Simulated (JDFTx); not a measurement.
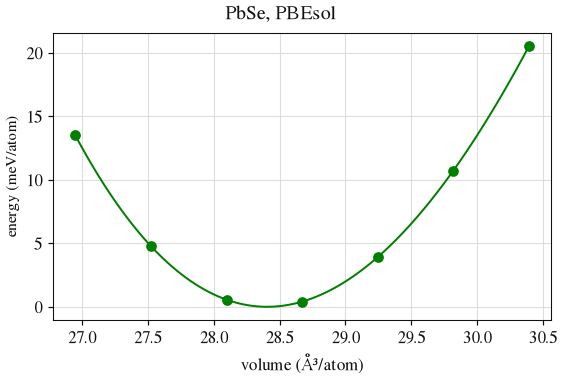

The picture above shows the energy against volume for PbSe, space group Fm-3m (No. 225).

Cell as given: a = 4.328 Å, b = 4.328 Å, c = 4.328 Å, α = 60.00°, β = 60.00°, γ = 60.00°; 2 atoms.

Computed with JDFTx 1.7.0 (patched build): plane-wave DFT, no spin polarisation; energies at scaled volumes of the given cell, shape and fractions fixed, counted from the fit's minimum, third-order Birch-Murnaghan fit. Level: PBEsol.

k mesh 8×8×8; occupations Fermi–Dirac; smearing width 0.05 eV; potentials PseudoDojo SR PBEsol 0.4.1 standard; wave cutoff 1170 eV; density cutoff 9361 eV.

Q: Give the fitted equation-of-state parameters.

A: A third-order Birch–Murnaghan fit gives V0 = 28.41 Å³/atom, B0 = 53.1 GPa and B′ = 4.1.

Note: spin-orbit coupling left out, heavy elements.
